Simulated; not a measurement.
## Single-point calculation, with input and output: CH3BClSi (charge −1)

CH3BClSi, charge −1, computed with RKS PBE0-D4/def2-TZVPPD.

The geometry is a minimum found at another level. The geometry comes from this level: PBE0-D4/def2-TZVPD.

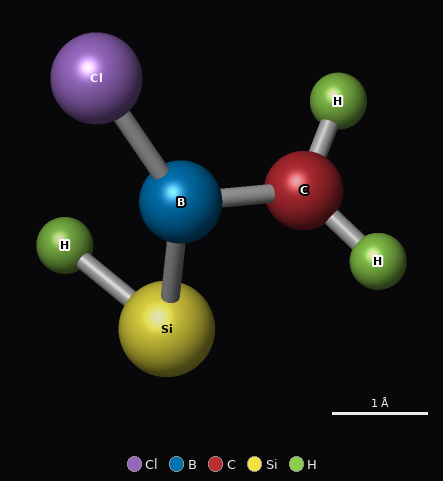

**Figure 1.** The structure as given in the input (ball-and-stick view, seen at a tilt).

## The input
```yaml
crystal:
  periodic: [false, false, false]
  atoms:
    - {symbol: Cl, position_ang: [-2.212961, -0.786349, 0.623207]}
    - {symbol: B, position_ang: [-0.596160, -0.559581, -0.142294]}
    - {symbol: C, position_ang: [0.687947, -0.233633, 0.537777]}
    - {symbol: Si, position_ang: [0.382626, 0.434683, -1.489127]}
    - {symbol: H, position_ang: [1.618188, -0.735023, 0.284512]}
    - {symbol: H, position_ang: [0.742838, 0.288060, 1.497803]}
    - {symbol: H, position_ang: [-0.622488, 1.591842, -1.311878]}
basis:
  gaussian: {orbitals: "def2-TZVPPD.json"}
total_charge: -1
hamiltonian: {xc: pbe0, dispersion: d4}
output: {orbitals: {seedname: orbitals}}
```

Hardware: 2 threads of Intel Xeon @ 2.50GHz, 31 GiB of memory available, shared host.

Launch command:
```bash
dft run in.yaml --threads 2 --pin off --events-out ev --progress --plain --max-ram 4352MiB
```

## What the program printed
```
Functional definition: PBE0
  name "PBE0"
  cite "Adamo & Barone, J. Chem. Phys. 110, 6158 (1999) doi:10.1063/1.478522"
  cite "Perdew, Burke & Ernzerhof, Phys. Rev. Lett. 77, 3865 (1996) doi:10.1103/PhysRevLett.77.3865"
  parent pbe
  parameter a = 0.25
  parameter kappa = 0.804
  parameter beta = 0.06672455060314922
  exchange = (1 - a)*pbe_x(kappa = kappa, mu = beta*pi^2/3) + a*exact_x
  correlation = pbe_c(beta = beta)
1172 factors; their error is unknown
mean field evaluation 1: about -22150.0583 eV, gradient 4.0e1 eV
mean field evaluation 2: about -22144.3069 eV, gradient 5.9e1 eV
mean field evaluation 4: about -22154.2405 eV, gradient 3.1e0 eV
mean field evaluation 8: about -22154.2704 eV, gradient 8.2e-2 eV
mean field evaluation 16: about -22154.3200 eV, gradient 6.9e-5 eV
mean field -22154.32000453 eV, -814.1562434290 hartree, gradient 6.9e-5 eV, S^2 0.000000; 0 other end points of the search recorded, 0 dependent functions left out
reference -22154.32004664 eV, -814.1562449764 hartree; 23, 23 occupied and 201, 201 virtual orbitals, 1172 factors
Total energy: -22154.49437599 eV, -814.1626514620 hartree
```

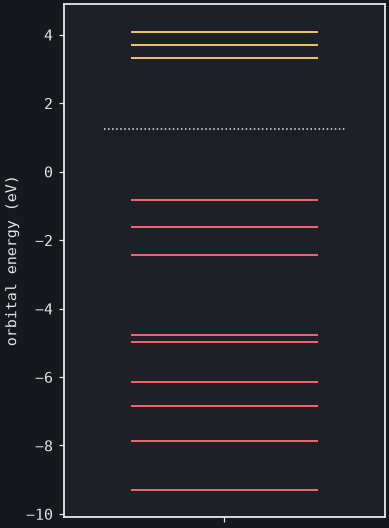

**Figure 2.** Orbital energies near the frontier; the dotted line parts filled from empty levels, and levels within 0.02 eV of each other stand side by side. Highest filled −0.82 eV, lowest empty 3.32 eV, 4.14 eV apart.

## Results in brief

- outcome: converged
- total energy: −22154.4944 eV
- mean-field energy: −22154.3200 eV
- dispersion energy: −0.1743 eV
- SCF solution under orbital rotations: stable
- HOMO: −0.82 eV
- LUMO: 3.32 eV
- wall time: 6.5 s (CPU time 12 s)
- peak memory: 0.5 GiB
